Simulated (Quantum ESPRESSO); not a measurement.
# Collinear magnetic orders of FeAgO2 with Quantum ESPRESSO, part 2 of 3

A self-consistent run ends on one state, which hangs on the start. Several orders of FeAgO2 are started in Quantum ESPRESSO and their energies compared.

Quantum ESPRESSO 7.5; LDA with U = 4.5 eV on Fe d (ortho-atomic projectors); plane waves with GBRV 1.5 LDA potentials, no spin-orbit coupling.

So far, absolute magnetization (μB): step 2 (run 1, typed as ferro ++) 10.0.

The database entry behind the starting cell has ideal inner coordinates that were not refined, so it need not match the best structure at ambient conditions.

**3. Start 2: antiferro +−**

Input file pw.in:

```
&CONTROL
  calculation = 'scf'
  prefix = 'pwscf'
  outdir = './tmp'
  pseudo_dir = './pseudo'
  disk_io = 'nowf'
/
&SYSTEM
  ibrav = 0
  celldm(1) = 8
  nat = 8
  ntyp = 4
  ecutwfc = 40
  ecutrho = 280
  nbnd = 60
  occupations = 'smearing'
  smearing = 'fd'
  degauss = 0.00367493
  nspin = 2
  starting_magnetization(1) = 0.25
  starting_magnetization(2) = -0.25
  starting_magnetization(3) = 0
  starting_magnetization(4) = 0
/
&ELECTRONS
  conv_thr = 1.6d-08
  electron_maxstep = 150
  mixing_beta = 0.3
/
ATOMIC_SPECIES
Fe1    55.8450 fe_lda_v1.5.uspp.F.UPF
Fe2    55.8450 fe_lda_v1.5.uspp.F.UPF
Ag    107.8682 ag_lda_v1.4.uspp.F.UPF
O      15.9990 o_lda_v1.2.uspp.F.UPF
CELL_PARAMETERS alat
   0.7178597115922    0.0000000000000    0.0000000000000
  -0.3589298557961    0.6216847465920    0.0000000000000
   0.0000000000000    0.0000000000000    2.9278944143421
ATOMIC_POSITIONS crystal
Fe1     0.0000000000    0.0000000000    0.0000000000
Fe2     0.0000000000    0.0000000000    0.5000000000
Ag      0.3333333333    0.6666666667    0.2500000000
Ag      0.6666666667    0.3333333333    0.7500000000
O       0.3333333333    0.6666666667    0.0833000000
O       0.6666666667    0.3333333333    0.5833000000
O       0.3333333333    0.6666666667    0.4167000000
O       0.6666666667    0.3333333333    0.9167000000
K_POINTS automatic
8 8 2 0 0 0
HUBBARD {ortho-atomic}
U Fe1-3d 4.5000
U Fe2-3d 4.5000
```

Started as:

```sh
> OMP_NUM_THREADS=1 mpirun -n 4 pw.x -nk 4 -in pw.in > pw.out
```

The log of the run:

```text
[banner, memory and clock lines left out]
Program PWSCF v.7.5 starts

     Message from routine setup:
     using ibrav=0 with symmetry is DISCOURAGED, use correct ibrav instead

     bravais-lattice index     =            0
     lattice parameter (alat)  =       8.0000  a.u.
     unit-cell volume          =     669.0139 (a.u.)^3
     number of atoms/cell      =            8
     number of atomic types    =            4
     number of electrons       =        94.00
     number of Kohn-Sham states=           60
     kinetic-energy cutoff     =      40.0000  Ry
     charge density cutoff     =     280.0000  Ry
     scf convergence threshold =      1.6E-08
     mixing beta               =       0.3000
     number of iterations used =            8  plain     mixing
     Exchange-correlation= SLA  PZ   NOGX NOGC
                           (   1   1   0   0   0   0   0)
     Hubbard projectors: ortho-atomic
     Hubbard parameters of DFT+U (Dudarev formulation) in eV:
     U(Fe1-3d) =  4.5000
     U(Fe2-3d) =  4.5000

     Internal variables: lda_plus_u =T, lda_plus_u_kind = 0

     Internal variables: orbital_resolved =F, hub_pot_fix =F, apply_U = F

     celldm(1)=   8.000000  celldm(2)=   0.000000  celldm(3)=   0.000000
     celldm(4)=   0.000000  celldm(5)=   0.000000  celldm(6)=   0.000000

     crystal axes: (cart. coord. in units of alat)
               a(1) = (   0.717860   0.000000   0.000000 )
               a(2) = (  -0.358930   0.621685   0.000000 )
               a(3) = (   0.000000   0.000000   2.927894 )

     reciprocal axes: (cart. coord. in units 2 pi/alat)
               b(1) = (  1.393030  0.804266 -0.000000 )
               b(2) = (  0.000000  1.608532  0.000000 )
               b(3) = (  0.000000 -0.000000  0.341542 )

     PseudoPot. # 1 for Fe read from file:
     fe_lda_v1.5.uspp.F.UPF
     Pseudo is Ultrasoft + core correction, Zval = 16.0

     PseudoPot. # 2 for Fe read from file:
     fe_lda_v1.5.uspp.F.UPF
     Pseudo is Ultrasoft + core correction, Zval = 16.0

     PseudoPot. # 3 for Ag read from file:
     ag_lda_v1.4.uspp.F.UPF
     Pseudo is Ultrasoft + core correction, Zval = 19.0

     PseudoPot. # 4 for O  read from file:
     o_lda_v1.2.uspp.F.UPF
     Pseudo is Ultrasoft + core correction, Zval =  6.0

     atomic species   valence    mass     pseudopotential
     Fe1              16.00    55.84500     Fe( 1.00)
     Fe2              16.00    55.84500     Fe( 1.00)
     Ag               19.00   107.86820     Ag( 1.00)
     O                 6.00    15.99900     O ( 1.00)

     Starting magnetic structure
     atomic species   magnetization
     Fe1             0.250
     Fe2            -0.250
     Ag              0.000
     O               0.000

     12 Sym. Ops., with inversion, found

   Cartesian axes

     site n.     atom                  positions (alat units)
         1        Fe1    tau(   1) = (   0.0000000   0.0000000   0.0000000  )
         2        Fe2    tau(   2) = (   0.0000000   0.0000000   1.4639472  )
         3        Ag     tau(   3) = (  -0.0000000   0.4144565   0.7319736  )
         4        Ag     tau(   4) = (   0.3589299   0.2072282   2.1959208  )
         5        O      tau(   5) = (  -0.0000000   0.4144565   0.2438936  )
         6        O      tau(   6) = (   0.3589299   0.2072282   1.7078408  )
         7        O      tau(   7) = (  -0.0000000   0.4144565   1.2200536  )
         8        O      tau(   8) = (   0.3589299   0.2072282   2.6840008  )

     number of k points=    20  Fermi-Dirac smearing, width (Ry)=  0.0037
                       cart. coord. in units 2pi/alat
        k(    1) = (   0.0000000   0.0000000   0.0000000), wk =   0.0078125
        k(    2) = (   0.0000000   0.0000000  -0.1707712), wk =   0.0078125
        k(    3) = (   0.0000000   0.2010665   0.0000000), wk =   0.0468750
        k(    4) = (   0.0000000   0.2010665  -0.1707712), wk =   0.0468750
        k(    5) = (   0.0000000   0.4021331   0.0000000), wk =   0.0468750
        [... 15 further k-points ...]

     Dense  grid:    53045 G-vectors     FFT dimensions: (  32,  32, 125)

     Smooth grid:    22877 G-vectors     FFT dimensions: (  24,  24,  96)

     Check: negative core charge=   -0.000025
     Generating pointlists ...
     new r_m :   0.1984 (alat units)  1.5869 (a.u.) for type    1
     new r_m :   0.1984 (alat units)  1.5869 (a.u.) for type    2
     new r_m :   0.2013 (alat units)  1.6107 (a.u.) for type    3
     new r_m :   0.1984 (alat units)  1.5869 (a.u.) for type    4

     Initial potential from superposition of free atoms

     starting charge      90.9999, renormalised to      94.0000

     STARTING HUBBARD OCCUPATIONS:

     =================== HUBBARD OCCUPATIONS ===================
     ------------------------ ATOM    1 ------------------------
     Tr[ns(  1)] (up, down, total) =   5.00000  0.00000  5.00000
     Atomic magnetic moment for atom   1 =   5.00000
     [... lines left out ...]
     ------------------------ ATOM    2 ------------------------
     Tr[ns(  2)] (up, down, total) =   0.00000  5.00000  5.00000
     Atomic magnetic moment for atom   2 =  -5.00000
     [... lines left out ...]
     Number of occupied Hubbard levels =   10.0000

     Atomic wfc used for Hubbard projectors are orthogonalized

     Starting wfcs are   68 randomized atomic wfcs

     Self-consistent Calculation

     iteration #  1     ecut=    40.00 Ry     beta= 0.30
     Davidson diagonalization with overlap
     ethr =  1.00E-02,  avg # of iterations =  2.2

     =================== HUBBARD OCCUPATIONS ===================
     ------------------------ ATOM    1 ------------------------
     Tr[ns(  1)] (up, down, total) =   4.96136  4.70230  9.66365
     Atomic magnetic moment for atom   1 =   0.25906
     [... lines left out ...]
     ------------------------ ATOM    2 ------------------------
     Tr[ns(  2)] (up, down, total) =   4.70232  4.96138  9.66371
     Atomic magnetic moment for atom   2 =  -0.25906
     [... lines left out ...]
     Number of occupied Hubbard levels =   19.3274

     total energy              =   -1187.22924098 Ry
     estimated scf accuracy    <      79.55627216 Ry

     total magnetization       =     0.00 Bohr mag/cell
     absolute magnetization    =     1.28 Bohr mag/cell

     iteration #  2     ecut=    40.00 Ry     beta= 0.30
     Davidson diagonalization with overlap
     ethr =  1.00E-02,  avg # of iterations =  4.5

     total energy              =   -1212.26110881 Ry
     estimated scf accuracy    <     189.12398664 Ry

     total magnetization       =     0.00 Bohr mag/cell
     absolute magnetization    =     0.30 Bohr mag/cell

     [... further iterations left out ...]

     iteration # 22     ecut=    40.00 Ry     beta= 0.30
     Davidson diagonalization with overlap
     ethr =  1.78E-09,  avg # of iterations =  2.3

     total energy              =   -1220.78734913 Ry
     estimated scf accuracy    <       0.00000015 Ry

     total magnetization       =    -0.00 Bohr mag/cell
     absolute magnetization    =     9.83 Bohr mag/cell

     iteration # 23     ecut=    40.00 Ry     beta= 0.30
     Davidson diagonalization with overlap
     ethr =  1.59E-10,  avg # of iterations =  2.0

     Magnetic moment per site  (integrated on atomic sphere of radius R)
     atom   1 (R=0.198)  charge= 13.0798  magn=  3.9644
     atom   2 (R=0.198)  charge= 13.0783  magn= -3.9639
     atom   3 (R=0.201)  charge= 15.3271  magn= -0.0000
     atom   4 (R=0.201)  charge= 15.3271  magn= -0.0000
     atom   5 (R=0.198)  charge=  5.5556  magn=  0.2803
     atom   6 (R=0.198)  charge=  5.5547  magn= -0.2803
     atom   7 (R=0.198)  charge=  5.5547  magn= -0.2803
     atom   8 (R=0.198)  charge=  5.5556  magn=  0.2803

     End of self-consistent calculation

     =================== HUBBARD OCCUPATIONS ===================
     ------------------------ ATOM    1 ------------------------
     Tr[ns(  1)] (up, down, total) =   4.97781  0.73459  5.71239
     Atomic magnetic moment for atom   1 =   4.24322
     [... lines left out ...]
     ------------------------ ATOM    2 ------------------------
     Tr[ns(  2)] (up, down, total) =   0.73459  4.97781  5.71240
     Atomic magnetic moment for atom   2 =  -4.24322
     [... lines left out ...]
     Number of occupied Hubbard levels =   11.4248

     [... lines left out ...]
     the Fermi energy is    11.7616 ev

!    total energy              =   -1220.78734915 Ry
     estimated scf accuracy    <          6.8E-09 Ry
     smearing contrib. (-TS)   =      -0.00000006 Ry
     internal energy E=F+TS    =   -1220.78734908 Ry

     The total energy is F=E-TS. E is the sum of the following terms:
     one-electron contribution =    -637.31707882 Ry
     hartree contribution      =     359.95989393 Ry
     xc contribution           =    -143.45126849 Ry
     ewald contribution        =    -800.17791989 Ry
     Hubbard energy            =       0.19902418 Ry

     total magnetization       =    -0.00 Bohr mag/cell
     absolute magnetization    =     9.83 Bohr mag/cell

     convergence has been achieved in  23 iterations
```

The job ended after 59 s (4 MPI ranks of Intel Xeon Platinum 8375C at 2.90GHz (Ice Lake), shared host; peak memory 0.71 GiB; 3.9 min of CPU time).

Spin moment in the atom's sphere by atom:

| atom | spin moment in the atom's sphere (μB) |
| --- | --- |
| Fe1 | 3.96 |
| Fe2 | -3.96 |
| Ag3 | 0.00 |
| Ag4 | 0.00 |
| O5 | 0.28 |
| O6 | -0.28 |
| O7 | -0.28 |
| O8 | 0.28 |

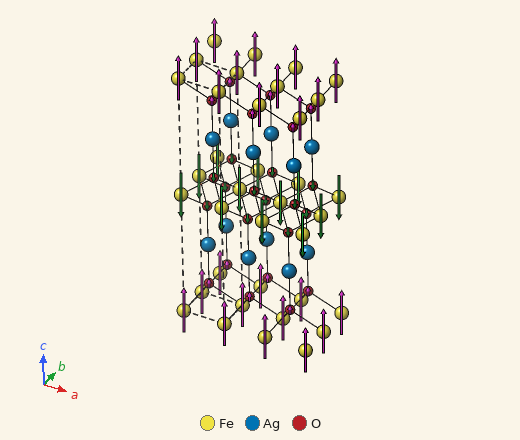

Spin moment in the atom's sphere as arrows, the longest 3.96 μB. Up and down stand for the sign. Arrows give size and sign along the axis of quantisation, drawn up and down the page. Each arrow also spans its atom, so small moments look longer than they are. The two directions have two colours. Bonds to atoms that aren't drawn are left out. 3×2×1 cells are drawn. Some periodic images of atoms are drawn too.

Read from the output:

```yaml
smearing_term_ts: 8.40e-7 eV
magnetization: 0 μB
absolute_magnetization: 9.83 μB
final_state: antiferromagnetic
```

**4. The states side by side**

An order is kept where moments of 0.15 μB or more survive with the typed signs; meshes match where a doubled cell samples the same k points as the first cell.

Orders:

```
       start        final state  typed order kept  energy over the lowest (meV a seeded atom)  largest site moment (μB)  net moment (μB a cell of the first run)  mesh matched  CPU time (s)
    ferro ++      ferromagnetic               yes                                       8.688                     3.968                                       10           yes           208
antiferro +-  antiferromagnetic               yes                                           0                     3.964                                        0           yes         236.8
```

**5. The lowest state again, with its states saved**

pw.in: that of step 3 with these lines changed.

```diff
@@ -5,3 +5,3 @@
   pseudo_dir = './pseudo'
-  disk_io = 'nowf'
+  disk_io = 'low'
 /
@@ -14,3 +14,3 @@
   ecutrho = 280
-  nbnd = 60
+  nbnd = 64
   occupations = 'smearing'
```

The log of the run:

```text
     [... lines left out ...]
Program PWSCF v.7.5 starts
     [... lines left out ...]
     number of atoms/cell      =            8
     [... lines left out ...]
     number of electrons       =        94.00
     number of Kohn-Sham states=           64
     kinetic-energy cutoff     =      40.0000  Ry
     charge density cutoff     =     280.0000  Ry
     scf convergence threshold =      1.6E-08
     [... lines left out ...]
     12 Sym. Ops., with inversion, found
     [... lines left out ...]
     number of k points=    20  Fermi-Dirac smearing, width (Ry)=  0.0037
     [... lines left out ...]
     iteration # 25     ecut=    40.00 Ry     beta= 0.30
     [... lines left out ...]
     Magnetic moment per site  (integrated on atomic sphere of radius R)
     atom   1 (R=0.198)  charge= 13.0798  magn=  3.9644
     atom   2 (R=0.198)  charge= 13.0782  magn= -3.9639
     atom   3 (R=0.201)  charge= 15.3271  magn=  0.0000
     atom   4 (R=0.201)  charge= 15.3271  magn=  0.0000
     atom   5 (R=0.198)  charge=  5.5556  magn=  0.2803
     atom   6 (R=0.198)  charge=  5.5547  magn= -0.2804
     atom   7 (R=0.198)  charge=  5.5547  magn= -0.2804
     atom   8 (R=0.198)  charge=  5.5556  magn=  0.2803
     [... lines left out ...]
     Tr[ns(  1)] (up, down, total) =   4.97781  0.73456  5.71237
     [... lines left out ...]
     Tr[ns(  2)] (up, down, total) =   0.73457  4.97781  5.71238
     [... lines left out ...]
     the Fermi energy is    11.7617 ev
!    total energy              =   -1220.78734915 Ry
     estimated scf accuracy    <          3.5E-09 Ry
     smearing contrib. (-TS)   =      -0.00000006 Ry
     [... lines left out ...]
     total magnetization       =    -0.00 Bohr mag/cell
     absolute magnetization    =     9.83 Bohr mag/cell
     convergence has been achieved in  25 iterations
```

The job ended after 67 s (4 MPI ranks; peak memory 0.75 GiB).

Numbers from this step:

* smearing term TS: 8.40e-7 eV
* magnetization: 0 μB
* absolute magnetization: 9.831 μB
* final state: antiferromagnetic
* largest moment: 3.964 μB

(Continued in part 3 of 3.)

[Logs and program files are shortened in this print: banners, set-up blocks, solver, clock and traceback lines can be left out without a mark of their own.]

[Logs are printed without paths, hosts, clocks, repeated set-up lines and the standing remarks that a program may print on its own settings, such as how far it seeks lower states.]

[Hosts, paths, dates, database ids (printed as entryN), source tags and the programs' standing remarks are cut or masked in the printed files.]

[Where a cell is said to come from a database of computed structures, the database is the Materials Project.]
